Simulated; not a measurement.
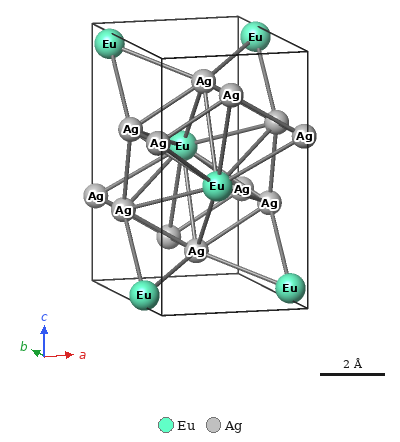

The structure (ball-and-stick view of the cell 2 times as large as that of the calculation, set on its symmetry axes, seen slightly off an axis). Near neighbours in the crystal (not all of them lie inside the picture): Eu has 12 Ag at 3.27 to 3.44 Å; Ag has 4 Ag at 2.78 to 2.93 Å and 6 Eu at 3.27 to 3.44 Å.

# Single-point calculation, with input and output: EuAg2 (part 1 of 3)

- system: EuAg2 (6 atoms in the cell)
- method: DFT PBE+U, spin-orbit coupling, plane waves, PAW, Ueff = 7 eV on Eu f

The structure derives from an entry of the Crystallography Open Database. It belongs to a series of runs on one base structure; here: spin-orbit coupling, moments along [0, 0, 1]. Figures and captions count atoms from 1; the log counts them from 0 in places.

**Input file**
```yaml
crystal:
  lattice:
    - [-2.4028019397, 3.6954556544, 4.0903527947]
    - [2.4028019397, -3.6954556544, 4.0903527947]
    - [2.4028019397, 3.6954556544, -4.0903527947]
  atoms:
    - { symbol: Eu, position: [0.2945022166, 0.0445022166, 0.25], spin: 7.65, spin_axis: [0.0, 0.0, 1.0] }
    - { symbol: Eu, position: [0.7054977834, 0.9554977834, 0.75], spin: 7.65, spin_axis: [0.0, 0.0, 1.0] }
    - { symbol: Ag, position: [0.8886932822, 0.3365750954, 0.5521181869] }
    - { symbol: Ag, position: [0.2844569085, 0.3365750954, 0.9478818131] }
    - { symbol: Ag, position: [0.1113067178, 0.6634249046, 0.4478818131] }
    - { symbol: Ag, position: [0.7155430915, 0.6634249046, 0.0521181869] }
basis:
  ecutwfc: 420
  ecutrho_ratio: 4
kpoints:
  mp_grid: { grid: [6, 6, 6] }
hamiltonian:
  xc: pbe
  hubbard: { sites: [{ species: Eu, l: f, u_eff: 7.0 }] }
scf:
  occupations: { method: gaussian, width: 0.05 }
  lower_state_search: "off"
  convergence: { dr2_threshold: 1.0e-09 }
output:
  forces: true
  stress: true
  eigenvalues: true
  populations: true
  hubbard: { sites: [{ species: Eu, l: f }] }
magnetization:
  noncollinear: true
  spin_orbit: true
checkpoint:
  read: start.run
  write: ck
  compress: false
  write_wavefunctions: false
  write_every: 100000
```

Hardware: 8 threads of Arm Neoverse V1, 24 GiB of memory available, shared host.

Run as:
```bash
dft run input.yaml --threads 8 --pin off --max-ram 15360MiB --backend cpu --events-out ev --progress --plain --runs-dir out
```

**What the program printed**
```
Warning: output.stress: scf.convergence.dr2_threshold = 1e-9 eV is looser than the 6e-10 eV advised for a printed stress (1e-10 eV for each atom of the cell: 6). What an SCF threshold leaves in a stress goes as its square root, and in the free energy as the threshold itself, and one threshold admits the most on a small cell: of the crystals measured, under no hybrid functional and no lock of the moments, on runs that ended without the residual-converged pass, on stresses that held no estimate of that error, the worst erred by over 100 MPa in a component at 1e-7 eV an atom and by under 5 at 1e-10. Set scf.convergence.dr2_threshold to 6e-10 eV or tighter. The threshold is an SCF's pass mark: one that does not reach it within its budget of iterations ends unconverged, or closes short of it on a stop that the run arms, and scf.convergence.dr2_threshold's page says what that costs each kind of run
Warning: checkpoint.read: spin treatment differs: saved collinear, current noncollinear; the saved charge density seeds this run and the saved magnetisation is carried along the axis that this deck's starting moments share; the saved density holds an absolute magnetisation of 1.4e1 μB; saved orbitals are not carried; the saved PAW projector densities are carried along that axis; the saved DFT+U occupations are carried along that axis
Eu: projections on atomic orbitals take those of the free atom [Kr 4d10] 4f7 5s2 5p6 5d0 6s2, of charge +0.00 (hamiltonian.pseudopotentials.projection_atoms); the dataset's partial waves leave at most 9.9e-4 of an orbital's norm unspanned inside its sphere
Ag: projections on atomic orbitals take those of the free atom [Ar 3d10] 4s2 4p6 4d10 5s1, of charge +0.00 (hamiltonian.pseudopotentials.projection_atoms); the dataset's partial waves leave at most 9.1e-8 of an orbital's norm unspanned inside its sphere
band count auto-derived: 136, from the close of a first SCF at 132 (N_el = 110.0; filled up to band 110; 132 by the electrons, moments and atoms)
Engine: dft, aarch64-unknown-linux-gnu
Pseudopotentials: kind: paw_fr
Pseudopotential: Eu, paw_fr, valence charge 17, recommended cutoff 420 eV (normal), Eu.paw#standard-fr
Pseudopotential: Ag, paw_fr, valence charge 19, recommended cutoff 420 eV (normal), Ag.paw#standard-fr
Functional definition: PBE
  parameter kappa = 0.804
  parameter beta = 0.06672455060314922
  exchange = pbe_x(kappa = kappa, mu = beta*pi^2/3)
  correlation = pbe_c(beta = beta)
Crystal: 6 atoms, lattice volume = 145.280 Å³
Basis set: ecut = 420 eV, 2797 PW (Γ), exchange–correlation on 90×90×90 points (8 copies of the dense FFT grid, shifted against one another)
Bands: 132, of which v1, the nominal top of the filled ones, is band 110 counted from 1 (109 counted from 0)
Symmetry: 4 space group operations + 4 with time reversal
Magnetic group: BNS 74.558 (UNI 656), of the structure as read, at distance tolerance 5.3e-5 Å
k-points: 46 of 216 (time reversal used)
Projection manifold: j_resolved (fully-relativistic pseudo-atomic orbitals)
Non-local potential: Eu, projectors of the file, l = 0: 3, l = 1: 4, l = 2: 4, l = 3: 6
Non-local potential: Ag, projectors of the file, l = 0: 3, l = 1: 4, l = 2: 4, l = 3: 2
PAW form: soft (Blöchl's): semilocal exchange-correlation on the pseudo side does not see the compensation charge
PAW one-centre angular grid: Eu, 590 points (default); XC on 64 Gauss nodes
PAW one-centre angular grid: Ag, 590 points (default); XC on 96 Gauss nodes
Initial density: read from a saved state, or passed on in memory by an earlier SCF of this step, an earlier step, the calling program or the single point that the run made first
Starting moments: Σ|m| = 15.3 μB on 2 of 6 sites; this step starts from the density that it was given
Initial wavefunctions: pseudopotential atomic-orbital guess
Functional: x = pbe(κ = 0.804, μ = 0.2195149727645171), c = pbe(β = 0.06672455060314922)
iter 1 solved again at ethr=5.09e-6 eV; its pass at ethr=3.10e-3 eV (dr2=5.60e-3 eV) is discarded
SCF iter   1: F=—  HF=-47924.365953 eV  |F-HF|=—  |Δ(HF+E_count)|=         —  Δρ=4.44e-3  dr2=7.82e-3  dr2_m=1.22e-3  ethr=5.09e-6  |M|=1.44e1 ∫|m|=1.45e1 μB  |m|>n=0.0e0 m-floor=0.0e0 τ_xc=0.0e0 mc-row=0.0e0  β_m=0.30  ⟨swp⟩=6.3  Hψ=51925  notcnv=0  defer=8
eigensolver tolerance schedule calibrated: the retry pair's looser diagonalisation under-reported the residual by θ = 0.28 (0.10/decade); ethr = c·dr2/N_el runs at the constant in force after the calibration composes with the one it found (an armed cap, an earlier calibration), c = 9.6e-2
preconditioner: auto → Kerker (q_TF=auto, 2.605 Å⁻¹)  [metal: Δε(μ)=0.024 eV  Ē_g=9.359 eV  σ=0.050 eV  W_gap=0.27  n_scr=40 (ndim 8)  ℏωp=26.5 eV  f_vac=0.000  D(μ)=2.44/eV (n_scr^D=16)]
spin=Noncollinear: Kerker preconditioning applied to the charge; magnetization (m_x, m_y, m_z) channels mix plain (no charge-response kernel on spin).
SCF iter   2: F=—  HF=-47924.389569 eV  |F-HF|=—  |Δ(HF+E_count)|=   2.36e-2  Δρ=3.54e-3  dr2=6.10e-3  dr2_m=1.14e-3  ethr=5.09e-6  |M|=1.44e1 ∫|m|=1.45e1 μB  |m|>n=0.0e0 m-floor=0.0e0 τ_xc=1.5e-4 mc-row=0.0e0  β_m=0.51  ⟨swp⟩=2.2  Hψ=9903  notcnv=0  defer=7
SCF iter   3: F=—  HF=-47924.449770 eV  |F-HF|=—  |Δ(HF+E_count)|=   6.02e-2  Δρ=4.91e-4  dr2=1.78e-4  dr2_m=3.86e-5  ethr=5.09e-6  |M|=1.44e1 ∫|m|=1.44e1 μB  |m|>n=0.0e0 m-floor=0.0e0 τ_xc=6.0e-4 mc-row=0.0e0  β_m=0.67  ⟨swp⟩=3.0  Hψ=11762  notcnv=0  defer=11
SCF iter   4: F=—  HF=-47924.464076 eV  |F-HF|=—  |Δ(HF+E_count)|=   1.43e-2  Δρ=8.48e-4  dr2=2.14e-4  dr2_m=2.51e-4  ethr=1.55e-7  |M|=1.43e1 ∫|m|=1.44e1 μB  |m|>n=0.0e0 m-floor=0.0e0 τ_xc=7.8e-4 mc-row=0.0e0  β_m=0.83  ⟨swp⟩=5.0  Hψ=14297  notcnv=0  defer=11
SCF iter   5: F=—  HF=-47924.468280 eV  |F-HF|=—  |Δ(HF+E_count)|=   4.20e-3  Δρ=4.66e-4  dr2=2.66e-4  dr2_m=1.20e-5  ethr=1.55e-7  |M|=1.43e1 ∫|m|=1.44e1 μB  |m|>n=0.0e0 m-floor=0.0e0 τ_xc=9.1e-4 mc-row=0.0e0  β_m=0.86  ⟨swp⟩=3.9  Hψ=14859  notcnv=0  defer=11
SCF iter   6: F=—  HF=-47924.468396 eV  |F-HF|=—  |Δ(HF+E_count)|=   1.15e-4  Δρ=1.81e-4  dr2=3.24e-5  dr2_m=1.36e-5  ethr=1.55e-7  |M|=1.43e1 ∫|m|=1.44e1 μB  |m|>n=0.0e0 m-floor=0.0e0 τ_xc=9.8e-4 mc-row=0.0e0  β_m=0.88  ⟨swp⟩=3.1  Hψ=14277  notcnv=0  defer=11
SCF iter   7: F=—  HF=-47924.468396 eV  |F-HF|=—  |Δ(HF+E_count)|=   6.16e-8  Δρ=5.50e-5  dr2=1.14e-6  dr2_m=2.91e-6  ethr=2.82e-8  |M|=1.43e1 ∫|m|=1.44e1 μB  |m|>n=0.0e0 m-floor=0.0e0 τ_xc=1.0e-3 mc-row=0.0e0  β_m=0.94  ⟨swp⟩=3.0  Hψ=13428  notcnv=0  defer=11
SCF iter   8: F=—  HF=-47924.468362 eV  |F-HF|=—  |Δ(HF+E_count)|=   3.42e-5  Δρ=3.55e-5  dr2=1.50e-6  dr2_m=6.39e-7  ethr=9.89e-10  |M|=1.43e1 ∫|m|=1.44e1 μB  |m|>n=0.0e0 m-floor=0.0e0 τ_xc=1.1e-3 mc-row=0.0e0  β_m=0.97  ⟨swp⟩=3.2  Hψ=14071  notcnv=0  defer=25
SCF iter   9: F=—  HF=-47924.468366 eV  |F-HF|=—  |Δ(HF+E_count)|=   4.18e-6  Δρ=1.68e-5  dr2=1.94e-7  dr2_m=2.22e-7  ethr=9.89e-10  |M|=1.43e1 ∫|m|=1.44e1 μB  |m|>n=0.0e0 m-floor=0.0e0 τ_xc=1.1e-3 mc-row=0.0e0  β_m=0.99  ⟨swp⟩=3.0  Hψ=14184  notcnv=0  defer=25
SCF iter  10: F=—  HF=-47924.468367 eV  |F-HF|=—  |Δ(HF+E_count)|=   1.37e-6  Δρ=3.27e-6  dr2=9.75e-9  dr2_m=1.28e-9  ethr=1.68e-10  |M|=1.43e1 ∫|m|=1.44e1 μB  |m|>n=0.0e0 m-floor=0.0e0 τ_xc=1.2e-3 mc-row=0.0e0  β_m=0.99  ⟨swp⟩=3.6  Hψ=13927  notcnv=0  defer=25
SCF iter  11: F=—  HF=-47924.468367 eV  |F-HF|=—  |Δ(HF+E_count)|=   1.93e-9  Δρ=1.70e-6  dr2=3.95e-9  dr2_m=9.63e-10  ethr=8.48e-12  |M|=1.43e1 ∫|m|=1.44e1 μB  |m|>n=0.0e0 m-floor=0.0e0 τ_xc=1.2e-3 mc-row=0.0e0  β_m=0.94  ⟨swp⟩=3.0  Hψ=12675  notcnv=0  defer=25
SCF iter  12: F=-47924.468367 eV  HF=-47924.468367 eV  |F-HF|=3.42e-10  |Δ(HF+E_count)|=  4.51e-10  Δρ=5.41e-7  dr2=5.55e-10  dr2_m=4.15e-11  ethr=1.00e-12  |M|=1.43e1 ∫|m|=1.44e1 μB  |m|>n=0.0e0 m-floor=0.0e0 τ_xc=1.2e-3 mc-row=0.0e0  ⟨swp⟩=10.2  Hψ=38231  notcnv=0
SCF 1, on 132 bands, converged in 12 iterations: F = -47924.468367 eV; the run's SCF on all bands comes behind
  greatest PAW one-centre occupation: 1.000 electrons in one spin orbital (limit 2), on the Ag atom at site 2 (counted from 0), in its partial waves of l = 0
The result of the SCF on 132 bands, without a stress, told ahead of the SCF on all bands, whose result is the run's:
SCF converged after 12 iterations
Magnetization: |M| = 14.3318 μB,  M = (-0.0000, +0.0000, +14.3318) μB
Absolute magnetization: 14.3960 μB (∫|m|, with the PAW one-centre terms)
  site 0: m = (-0.0000, -0.0000, +6.9088) μB, |m| = 6.9088 μB  (R = 1.35 Å)
  site 1: m = (+0.0000, -0.0000, +6.9088) μB, |m| = 6.9088 μB  (R = 1.35 Å)
  site 2: m = (+0.0000, -0.0000, -0.0013) μB, |m| = 0.0013 μB  (R = 1.15 Å)
  site 3: m = (-0.0000, +0.0000, -0.0013) μB, |m| = 0.0013 μB  (R = 1.15 Å)
  site 4: m = (+0.0000, -0.0000, -0.0013) μB, |m| = 0.0013 μB  (R = 1.15 Å)
  site 5: m = (+0.0000, +0.0000, -0.0013) μB, |m| = 0.0013 μB  (R = 1.15 Å)
Free energy (F): -47924.468367 eV
Harris-Foulkes:  -47924.468367 eV  (|F-HF|=3.42e-10)
Internal energy: -47924.465326 eV  (E = F + TS)
E sigma→0 (E₀):  -47924.466846 eV
Entropy (-TS):   -0.003041 eV (-0.507 meV/atom)
Fermi energy:    13.476018 eV
--- Per-component energies (eV) ---
  E_band       = -1217.710034
  E_kinetic    = 2813.357059
  E_local      = -14675.850370  (includes V_loc(G=0)·N_el)
  E_nonlocal   = 1272.658215
  E_hartree    = 6433.260843
  E_xc         = -1093.625290
  E_vxc        = -1344.978887  (∫ρ·V_xc dr)
  E_hubbard    = 0.200181  (on-site DFT+U / exact-exchange correction)
  E_vhub       = -48.505026  (the Hubbard potential's part of the band-sum identity)
  E_paw        = -28414.966671  (= ΣΔE_a)
  E_vpaw       = -2100.915071  (= ΣTr[D̂ρ^β])
  E_aug_tail   = 0.001222  (compensation charges beyond the density's cutoff)
  E_ewald      = -14259.500516
  E_smearing   = -0.003041  (= −TS)
  E_closure    = -0.000000  (closes the sum)
  Σ components = -47924.468367   (vs F -47924.468367, Δ=0.00e0)
--- Hubbard shell moments (per corrected site; Tr N, ν in electrons; μ in μ_B) ---
  shell 0: Tr N=6.9865  μ_S=(+0.0000, -0.0000, +6.9344)  μ_L=(+0.0000, +0.0000, +0.0109)  μ=(+0.0000, +0.0000, +6.9454)  ν=0.1913 along (+0.000, +0.000, +1.000)
  shell 1: Tr N=6.9865  μ_S=(-0.0000, +0.0000, +6.9344)  μ_L=(-0.0000, -0.0000, +0.0109)  μ=(-0.0000, -0.0000, +6.9454)  ν=0.1913 along (+0.000, -0.000, +1.000)
--- Forces (eV/Å), atoms counted from 1 ---
  atom   1  Eu     0.00000000    -0.00000000     0.01143192
  atom   2  Eu     0.00000000     0.00000000    -0.01143192
  atom   3  Ag    -0.00000000    -0.00817741     0.00714702
  atom   4  Ag    -0.00000000     0.00817741     0.00714702
  atom   5  Ag     0.00000000     0.00817741    -0.00714702
  atom   6  Ag     0.00000000    -0.00817741    -0.00714702
  max |Σ_I F_I| component: 3.47e-18 eV/Å
--- Band table (eV; the first three rows and the last of 46) ---
  k-point 0: bands = ["-78.7380", "-78.7331", "-78.7310", "-78.7255", "-78.7250", "-78.7228", "-78.7224", "-78.7195", "-45.7600", "-45.7582", "-45.7536", "-45.7517", "-45.7400", "-45.7383", "-45.7176", "-45.7160", "-40.6911", "-40.6910", "-40.6821", "-40.6773", "-40.6588", "-40.6585", "-40.6406", "-40.6385", "-40.6362", "-40.6326", "-40.6115", "-40.6081", "-40.6056", "-40.6034", "-40.5901", "-40.5898", "-27.1845", "-27.1606", "-24.0573", "-24.0257", "-8.3074", "-8.1919", "-7.5608", "-7.4812", "-5.0912", "-4.8990", "-3.9535", "-3.7726", "-3.2972", "-3.1775", "-2.8538", "-2.6246", "7.1513", "7.3823", "7.9078", "7.9403", "7.9952", "8.0309", "8.0315", "8.0520", "8.0831", "8.1245", "8.1297", "8.1381", "8.2768", "8.2868", "8.3127", "8.3153", "8.4391", "8.4670", "8.6070", "8.6147", "8.6441", "8.6496", "8.8953", "8.9277", "8.9290", "8.9428", "8.9575", "8.9673", "9.0132", "9.0585", "9.2366", "9.2412", "9.2513", "9.2714", "9.5564", "9.5682", "9.7297", "9.7721", "9.7879", "9.8160", "9.9188", "9.9196", "10.4836", "10.5710", "10.6242", "10.6710", "10.6745", "10.7575", "10.7640", "10.8051", "10.8557", "10.9269", "11.0024", "11.0160", "11.0456", "11.1001", "11.6229", "11.8184", "13.1323", "13.2600", "13.5707", "13.7253", "13.8862", "13.9154", "13.9644", "14.1399", "14.1981", "14.4098", "14.4227", "14.8559", "15.0135", "15.5639", "16.7837", "17.1257", "17.5709", "17.8983", "17.9778", "18.1492", "18.1891", "18.4505", "19.1036", "19.1349", "19.5347", "19.8315"]
  k-point 1: bands = ["-78.7373", "-78.7323", "-78.7303", "-78.7262", "-78.7252", "-78.7234", "-78.7230", "-78.7196", "-45.7591", "-45.7573", "-45.7507", "-45.7489", "-45.7415", "-45.7398", "-45.7199", "-45.7182", "-40.6888", "-40.6888", "-40.6805", "-40.6767", "-40.6558", "-40.6548", "-40.6448", "-40.6442", "-40.6340", "-40.6320", "-40.6162", "-40.6126", "-40.6037", "-40.6013", "-40.5905", "-40.5904", "-27.1828", "-27.1622", "-24.0549", "-24.0275", "-8.3011", "-8.2022", "-7.5564", "-7.4874", "-5.0830", "-4.9191", "-3.9423", "-3.7889", "-3.2923", "-3.1878", "-2.8461", "-2.6516", "7.4550", "7.6669", "7.9001", "7.9277", "7.9282", "7.9592", "7.9969", "8.0260", "8.1423", "8.1474", "8.2109", "8.2243", "8.2481", "8.2495", "8.2865", "8.2960", "8.3760", "8.3880", "8.5987", "8.6148", "8.6394", "8.6648", "8.8401", "8.8618", "8.9425", "8.9485", "9.0695", "9.0928", "9.1460", "9.1572", "9.2167", "9.2221", "9.3306", "9.3479", "9.4938", "9.5361", "9.6751", "9.7083", "9.8500", "9.8684", "9.9472", "9.9702", "10.4969", "10.5599", "10.6375", "10.6407", "10.6980", "10.7380", "10.7734", "10.8139", "10.8542", "10.9164", "11.0017", "11.0020", "11.0511", "11.0945", "11.5247", "11.7311", "12.2004", "12.3627", "13.5508", "13.8829", "13.9092", "14.1700", "14.2912", "14.3197", "14.3792", "14.4698", "14.7993", "14.8464", "14.8682", "15.6345", "16.5258", "17.1113", "17.2097", "17.8977", "18.0740", "18.0746", "18.3595", "18.3596", "19.0002", "19.0580", "19.3228", "19.4820"]
  k-point 2: bands = ["-78.7353", "-78.7302", "-78.7291", "-78.7285", "-78.7248", "-78.7247", "-78.7241", "-78.7205", "-45.7559", "-45.7542", "-45.7456", "-45.7439", "-45.7436", "-45.7419", "-45.7262", "-45.7244", "-40.6837", "-40.6835", "-40.6762", "-40.6744", "-40.6544", "-40.6540", "-40.6438", "-40.6427", "-40.6377", "-40.6363", "-40.6242", "-40.6205", "-40.6005", "-40.5986", "-40.5928", "-40.5921", "-27.1782", "-27.1664", "-24.0484", "-24.0326", "-8.2836", "-8.2277", "-7.5435", "-7.5037", "-5.0584", "-4.9668", "-3.9128", "-3.8279", "-3.2761", "-3.2147", "-2.8216", "-2.7136", "7.8124", "7.8402", "7.8667", "7.9074", "7.9535", "7.9953", "8.0278", "8.0616", "8.1327", "8.1376", "8.1793", "8.1913", "8.2172", "8.2204", "8.3600", "8.3621", "8.4477", "8.5331", "8.6366", "8.6661", "8.7120", "8.7312", "8.8292", "8.8479", "8.9221", "8.9520", "9.0184", "9.0602", "9.3443", "9.3682", "9.4177", "9.4340", "9.4621", "9.4866", "9.5103", "9.5151", "9.6806", "9.6854", "9.7969", "9.7979", "10.1029", "10.1096", "10.5247", "10.5419", "10.6078", "10.6368", "10.7093", "10.7111", "10.7885", "10.8178", "10.8571", "10.8897", "10.9842", "10.9938", "11.0634", "11.0849", "11.3486", "11.5074", "11.5749", "11.7838", "12.8943", "13.1212", "13.6565", "13.9886", "14.1262", "14.3586", "14.5126", "14.7170", "14.9652", "15.0992", "15.1301", "15.6890", "15.8271", "16.3678", "16.8817", "17.5955", "17.9013", "18.0810", "18.4171", "18.7926", "18.9063", "19.3009", "19.3870", "19.3927"]
```

The PBE+U single point with spin-orbit coupling behind this (6 atoms in its input) took 3.1 min of wall time on 8 threads of Arm Neoverse V1. The machine was shared, so the time is rough. The program was a development build.
